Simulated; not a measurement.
# Zone-centre vibrations of NaH

NaH, cubic, space group Fm3̄m (No. 225), a = 4.832 Å. Zone-centre modes computed with PBE by linear response (a plane-wave cutoff of 420 eV and 8 × 8 × 8 k-points), at the computed lattice constants. Each line is drawn with a width of 10 cm⁻¹, chosen for the plot; the lines are those of transverse modes, and the longitudinal ones of polar modes lie higher.

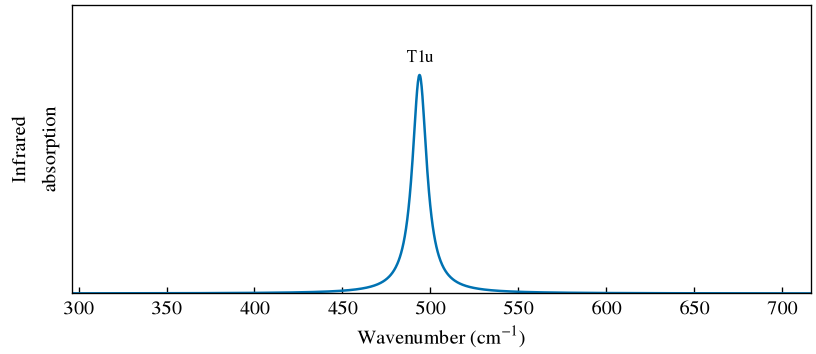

With two atoms in the primitive cell there are 3 optical modes. The two transverse ones lie at 493.9 cm⁻¹; the longitudinal one is lifted by its electric field. The vibrations raise the dielectric constant from 3.12 (electrons alone) to 10.12. By the Lyddane–Sachs–Teller relation the longitudinal partner of the single infrared mode then lies at 890 cm⁻¹.

The run (DFPT phonons, PBE, NaH, 2 atoms, k-mesh 8×8×8, cutoff 420 eV) took 1.7 s on 4 threads of Arm Neoverse V1, shared host.
